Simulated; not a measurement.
# ScCd: phonons at three volumes

ScCd, cubic, space group Pm3̄m (No. 221), with a = 3.485 Å. Phonons computed with PBEsol in the unnamed code at this volume V and at 0.97 and 1.03 V.

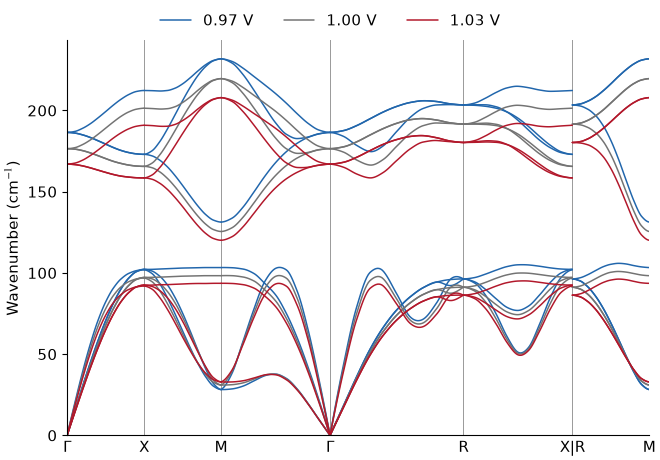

From 97 to 103 % of the volume the highest frequency goes from 232 cm⁻¹ to 208 cm⁻¹. Not every branch softens on expansion: branch 1 between M and Γ, about 20 % of the way from M hardens.

Whether ScCd takes this structure at room conditions isn't tested here.

Wall times in the study that this comes from, which may hold more runs than are used here (unnamed code, PBEsol, ScCd, 2 atoms, cutoff 420 eV), all on 4 threads of Arm Neoverse V1, shared host:

| run | k-mesh | q-mesh | runs | wall time |
| --- | --- | --- | --- | --- |
| SCF | 6×6×6 | – | 1 | 0.53 s |
| cell relaxation | 12×12×12 | – | 2 | 2.5 to 5.7 s each |
| DFPT phonons | 12×12×12 | – | 1 | 12 s |
| DFPT phonons | 12×12×12 | 4×4×4 | 3 | 6.1 to 6.3 min each |
| SCF | 12×12×12 | – | 2 | 1.1 s each |
